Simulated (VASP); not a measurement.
# Ta2N: formation energy of a vacancy on the Ta site, part 2 of 4

Aim: the formation energy and local structure of a vacancy on the Ta site in Ta2N. The start is a computed cell from the Materials Project.

VASP 6.6.1, plane waves and PAW; the level of theory is named at each step.

So far. Step 2 (The host at zero pressure): The run ended after 9 ionic steps, 0.094 eV below its first step, once forces and stress met EDIFFG = -0.02.

## 3. The perfect supercell

Level of this step: LDA; plane waves and PAW (Ta, N) (VASP).

System of this step: Ta2N. The structure is trigonal, space group P-3m1 (No. 164). Conventional cell: a = 3.073 Å, b = 3.073 Å, c = 4.762 Å, α = 90.00°, β = 90.00°, γ = 120.00°. Nearest to Ta lie 3 N at 2.15 Å. Nearest to N lie 6 Ta at 2.15 Å. Farther neighbours and most contacts between anions are not listed.

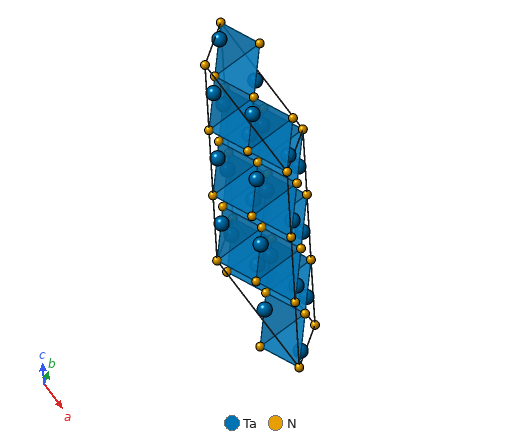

The cell of this step (tantalum blue, nitrogen orange). Bonds to atoms that aren't drawn are left out. Some periodic images of atoms are drawn too.

The same cell, mesh and cutoff without the defect give the energy to subtract and, in a gapped host, the band edges to count from, so that most errors cancel.

Input file INCAR:

```
SYSTEM = Ta2N
PREC = Normal
ENCUT = 400
EDIFF = 1E-05
NELM = 120
ISMEAR = 1
SIGMA = 0.2
LREAL = Auto
ALGO = Fast
GGA = CA
NBANDS = 116
LASPH = .TRUE.
LORBIT = 11
LWAVE = .FALSE.
LCHARG = .FALSE.
KPAR = 4
```

Input file POSCAR:

```
Ta2N
1.0
   -4.6099392967      2.6615496939      4.7619559080
    4.6099392967     -2.6615496939      4.7619559080
    4.6099392969      7.9846490817    -14.2858677240
Ta N
24 12
Direct
    0.4602733755      0.2936067088      0.1666666667
    0.9602733755      0.7936067088      0.1666666667
    0.9602733755      0.2936067088      0.3333333333
    0.4602733755      0.7936067088      0.3333333333
    0.4602733755      0.2936067088      0.5000000000
    0.9602733755      0.7936067088      0.5000000000
    0.9602733755      0.2936067088      0.6666666667
    0.4602733755      0.7936067088      0.6666666667
    0.4602733755      0.2936067088      0.8333333333
    0.9602733755      0.7936067088      0.8333333333
    0.9602733755      0.2936067088      0.0000000000
    0.4602733755      0.7936067088      0.0000000000
    0.5397266245      0.7063932912      0.1666666667
    0.0397266245      0.2063932912      0.1666666667
    0.0397266245      0.7063932912      0.3333333333
    0.5397266245      0.2063932912      0.3333333333
    0.5397266245      0.7063932912      0.5000000000
    0.0397266245      0.2063932912      0.5000000000
    0.0397266245      0.7063932912      0.6666666667
    0.5397266245      0.2063932912      0.6666666667
    0.5397266245      0.7063932912      0.8333333333
    0.0397266245      0.2063932912      0.8333333333
    0.0397266245      0.7063932912      0.0000000000
    0.5397266245      0.2063932912      0.0000000000
    0.0000000000      0.0000000000      0.0000000000
    0.5000000000      0.5000000000      0.0000000000
    0.5000000000      0.0000000000      0.1666666667
    0.0000000000      0.5000000000      0.1666666667
    0.0000000000      0.0000000000      0.3333333333
    0.5000000000      0.5000000000      0.3333333333
    0.5000000000      0.0000000000      0.5000000000
    0.0000000000      0.5000000000      0.5000000000
    0.0000000000      0.0000000000      0.6666666667
    0.5000000000      0.5000000000      0.6666666667
    0.5000000000      0.0000000000      0.8333333333
    0.0000000000      0.5000000000      0.8333333333
```

Input file KPOINTS:

```
Automatic mesh
0
Gamma
5 5 5
0 0 0
```

PAW data sets: Ta and N (LDA family, release 64).

The run is started by

```
$ mpirun -np 4 vasp_std
```

Output:

```text
[banner, memory and clock lines left out]
running    4 mpi-ranks, on    1 nodes
 distrk:  each k-point on    1 cores,    4 groups
 distr:  one band on    1 cores,    1 groups

 POSCAR found type information on POSCAR TaN
 POSCAR found :  2 types and      36 ions
 LDA part: xc-table for (Slater(with rela. corr.)+CA(PZ))
 , standard interpolation
 POSCAR, INCAR and KPOINTS ok, starting setup
 FFT: planning ... GRIDC
 FFT: planning ... GRID_SOFT
 FFT: planning ... GRID
 WAVECAR not read
 entering main loop
       N       E                     dE             d eps       ncg     rms          rms(c)
DAV:   1     0.526890177154E+03    0.52689E+03   -0.70516E+04  9048   0.113E+03
DAV:   2    -0.411679628092E+03   -0.93857E+03   -0.90654E+03 11672   0.239E+02
DAV:   3    -0.490908136249E+03   -0.79229E+02   -0.76872E+02 11984   0.659E+01
DAV:   4    -0.493502257574E+03   -0.25941E+01   -0.25355E+01 11928   0.114E+01
DAV:   5    -0.493596410923E+03   -0.94153E-01   -0.93148E-01 12352   0.183E+00    0.100E+02
RMM:   6    -0.457519084463E+03    0.36077E+02   -0.17719E+02  9638   0.268E+01    0.492E+01
RMM:   7    -0.453666451822E+03    0.38526E+01   -0.21365E+01  9795   0.109E+01    0.168E+01
RMM:   8    -0.453530926310E+03    0.13553E+00   -0.63721E+00 10813   0.534E+00    0.200E+00
RMM:   9    -0.453645352070E+03   -0.11443E+00   -0.16441E+00 11615   0.248E+00    0.195E+00
RMM:  10    -0.453639356501E+03    0.59956E-02   -0.28804E-01 11757   0.102E+00    0.418E-01
RMM:  11    -0.453646892547E+03   -0.75360E-02   -0.12257E-01 10933   0.738E-01    0.615E-01
RMM:  12    -0.453641337154E+03    0.55554E-02   -0.48188E-02 11693   0.463E-01    0.242E-01
RMM:  13    -0.453642644015E+03   -0.13069E-02   -0.13643E-02 12691   0.201E-01    0.225E-01
RMM:  14    -0.453642014188E+03    0.62983E-03   -0.18364E-03 11386   0.921E-02    0.153E-01
RMM:  15    -0.453642147849E+03   -0.13366E-03   -0.27435E-03 10909   0.106E-01    0.752E-02
RMM:  16    -0.453642055630E+03    0.92219E-04   -0.26333E-04 11494   0.396E-02    0.579E-02
RMM:  17    -0.453641999116E+03    0.56514E-04   -0.91298E-05 10314   0.198E-02    0.365E-02
RMM:  18    -0.453641972541E+03    0.26574E-04   -0.23507E-04 10892   0.283E-02    0.129E-02
RMM:  19    -0.453641974116E+03   -0.15744E-05   -0.17115E-05  6704   0.973E-03
   1 F= -.45364197E+03 E0= -.45363590E+03  d E =-.182288E-01
```

The job ended after 11 min (4 MPI ranks of Intel Xeon Platinum 8259CL at 2.50GHz (Skylake/Cascade Lake), shared host; peak memory 3.5 GiB; 41 min of CPU time).

From OUTCAR (step 3):

```text
  LATTYP: Found a face centered orthorhombic cell.
 ALAT       =     9.5239118160
 B/A-ratio  =     1.1178388651
 C/A-ratio  =     1.9361537090

 Subroutine GETGRP returns: Found  4 space group operations
 (whereof  4 operations were pure point group operations)

The static configuration has the point symmetry C_2h.

 Found     39 irreducible k-points:

   k-points           NKPTS =     39   k-points in BZ     NKDIM =     39   number of bands    NBANDS=    116

   dimension x,y,z NGX =    36 NGY =   36 NGZ =   84
   dimension x,y,z NGXF=    72 NGYF=   72 NGZF=  168

   ENCUT  =  400.0 eV  29.40 Ry    5.42 a.u.  11.65 11.65 27.73*2*pi/ulx,y,z

   NELECT =     180.0000    total number of electrons

 E-fermi :   8.0493

 k-point     1 :       0.0000    0.0000    0.0000
  band No.  band energies     occupation
    ...
     87       7.7576      2.05888
     88       7.8082      2.07080
     89       7.8088      2.07076
     90       7.9379      1.79993
     91       7.9380      1.79921
     92       8.2736     -0.06712
     93       8.2739     -0.06725
     94       8.2937     -0.07091
     95       8.2937     -0.07091
     96       8.4568     -0.01416
    ...

 k-point     2 :       0.2000    0.0000   -0.0000
  band No.  band energies     occupation
    ...
     87       7.5753      2.00405
     88       7.6404      2.01380
     89       7.7249      2.04410
     90       7.9140      1.90302
     91       7.9735      1.59327
     92       8.1603      0.20274
     93       8.1662      0.17439
     94       8.5174     -0.00459
     95       8.5950     -0.00079
     96       8.6063     -0.00059
    ...

  Total       -7.3664690     -7.4796001     -2.0883068     -0.0979744     -0.4768987      0.8260128
  in kB      -25.2501991    -25.6379808     -7.1581325     -0.3358288     -1.6346757      2.8313413
  external PRESSURE =     -19.3487708 kB  Pullay stress =       0.0000000 kB

  energy-cutoff  :      400.00
  volume of cell :      467.42
      direct lattice vectors                 reciprocal lattice vectors
    -4.609939297  2.661549694  4.761955908     0.000000000  0.187860479  0.104998872
     4.609939297 -2.661549694  4.761955908     0.162691947  0.093930239  0.104998872
     4.609939297  7.984649082-14.285867724     0.054230649  0.093930239  0.000000000

 POSITION                                       TOTAL-FORCE (eV/Angst)
 -----------------------------------------------------------------------------------
      0.00000      1.77437      1.20897        -0.002083      0.001203     -0.020968
      0.00000      1.77437      5.97092        -0.002083      0.001203     -0.020968
     -1.53665      4.43592      1.20897        -0.002083      0.001203     -0.020968
      3.07329      1.77437      1.20897        -0.002083      0.001203     -0.020968
      1.53665      4.43592     -3.55299        -0.002083      0.001203     -0.020968
      1.53665      4.43592      1.20897        -0.002083      0.001203     -0.020968
      0.00000      7.09747     -3.55299        -0.002083      0.001203     -0.020968
      4.60994      4.43592     -3.55299        -0.002083      0.001203     -0.020968
      3.07329      7.09747     -8.31495        -0.002083      0.001203     -0.020968
      3.07329      7.09747     -3.55299        -0.002083      0.001203     -0.020968
     -3.07329      1.77437      5.97092        -0.002083      0.001203     -0.020968
      1.53665     -0.88718      5.97092        -0.002083      0.001203     -0.020968
      1.53665      0.88718      3.55299         0.002083     -0.001203      0.020968
      1.53665      0.88718     -1.20897         0.002083     -0.001203      0.020968
      4.60994      0.88718     -1.20897         0.002083     -0.001203      0.020968
      0.00000      3.54873     -1.20897         0.002083     -0.001203      0.020968
      3.07329      3.54873     -1.20897         0.002083     -0.001203      0.020968
      3.07329      3.54873     -5.97092         0.002083     -0.001203      0.020968
      6.14659      3.54873     -5.97092         0.002083     -0.001203      0.020968
      1.53665      6.21028     -5.97092         0.002083     -0.001203      0.020968
      4.60994      6.21028     -5.97092         0.002083     -0.001203      0.020968
      4.60994      6.21028    -10.73288         0.002083     -0.001203      0.020968
      3.07329     -1.77437      3.55299         0.002083     -0.001203      0.020968
     -1.53665      0.88718      3.55299         0.002083     -0.001203      0.020968
      0.00000      0.00000      0.00000         0.000000      0.000000     -0.000000
      0.00000      0.00000      4.76196         0.000000      0.000000     -0.000000
     -1.53665      2.66155     -0.00000         0.000000      0.000000     -0.000000
      3.07329      0.00000     -0.00000         0.000000      0.000000     -0.000000
      1.53665      2.66155     -4.76196         0.000000      0.000000     -0.000000
      1.53665      2.66155      0.00000         0.000000      0.000000     -0.000000
      0.00000      5.32310     -4.76196         0.000000      0.000000     -0.000000
      4.60994      2.66155     -4.76196         0.000000      0.000000     -0.000000
      3.07329      5.32310     -9.52391         0.000000      0.000000     -0.000000
      3.07329      5.32310     -4.76196         0.000000      0.000000     -0.000000
      1.53665      7.98465     -9.52391         0.000000      0.000000     -0.000000
      6.14659      5.32310     -9.52391         0.000000      0.000000     -0.000000
 -----------------------------------------------------------------------------------
    total drift:                                0.000000      0.000000     -0.000000

  FREE ENERGIE OF THE ION-ELECTRON SYSTEM (eV)
  ---------------------------------------------------
  free  energy   TOTEN  =      -453.6419741158 eV

  energy  without entropy=     -453.6237453463  energy(sigma->0) =     -453.63589786

 total charge
# of ion       s       p       d       tot
------------------------------------------
    1        0.608   0.910   3.542   5.060
    2        0.608   0.910   3.542   5.060
    3        0.608   0.910   3.542   5.060
    4        0.608   0.910   3.542   5.060
    5        0.608   0.910   3.542   5.060
    6        0.608   0.910   3.542   5.060
    7        0.608   0.910   3.542   5.060
    8        0.608   0.910   3.542   5.060
    9        0.608   0.910   3.542   5.060
   10        0.608   0.910   3.542   5.060
   11        0.608   0.910   3.542   5.060
   12        0.608   0.910   3.542   5.060
   13        0.608   0.910   3.542   5.060
   14        0.608   0.910   3.542   5.060
   15        0.608   0.910   3.542   5.060
   16        0.608   0.910   3.542   5.060
   17        0.608   0.910   3.542   5.060
   18        0.608   0.910   3.542   5.060
   19        0.608   0.910   3.542   5.060
   20        0.608   0.910   3.542   5.060
   21        0.608   0.910   3.542   5.060
   22        0.608   0.910   3.542   5.060
   23        0.608   0.910   3.542   5.060
   24        0.608   0.910   3.542   5.060
   25        1.249   2.493   0.000   3.742
   26        1.249   2.493   0.000   3.742
   27        1.249   2.493   0.000   3.742
   28        1.249   2.493   0.000   3.742
   29        1.249   2.493   0.000   3.742
   30        1.249   2.493   0.000   3.742
   31        1.249   2.493   0.000   3.742
   32        1.249   2.493   0.000   3.742
   33        1.249   2.493   0.000   3.742
   34        1.249   2.493   0.000   3.742
   35        1.249   2.493   0.000   3.742
   36        1.249   2.493   0.000   3.742
--------------------------------------------------
tot         29.595  51.752  84.996 166.343

[... 7 further parts left out ...]
```

This step gave:

```yaml
electronic_cycles: 19
electrons: 180
free_energy_toten: -453.6420 eV
energy_at_zero_smearing: -453.6359 eV
fermi_energy: 8.049 eV
```

At this cutoff and mesh the cell shows a pressure of -1.9 GPa, where the relaxation had removed it: an error of the smaller basis, which host and defect cells share.

The host is treated as a metal, as its relaxation found a gap under 0.3 eV or none, and only the neutral defect is run.

(Continued in part 3 of 4.)

[Lines on the potential files, build, host, timing and source positions are cut from VASP's logs without a mark.]

[Logs are printed without paths, hosts, clocks, repeated set-up lines and the standing remarks that a program may print on its own settings, such as how far it seeks lower states.]

[Hosts, paths, dates, database ids (printed as entryN), source tags and the programs' standing remarks are cut or masked in the printed files.]

[Runs that stopped without an error message from VASP are left out.]

[In band tables of VASP the shares of atoms and orbitals are scaled to a sum of 1 inside the atoms' spheres.]
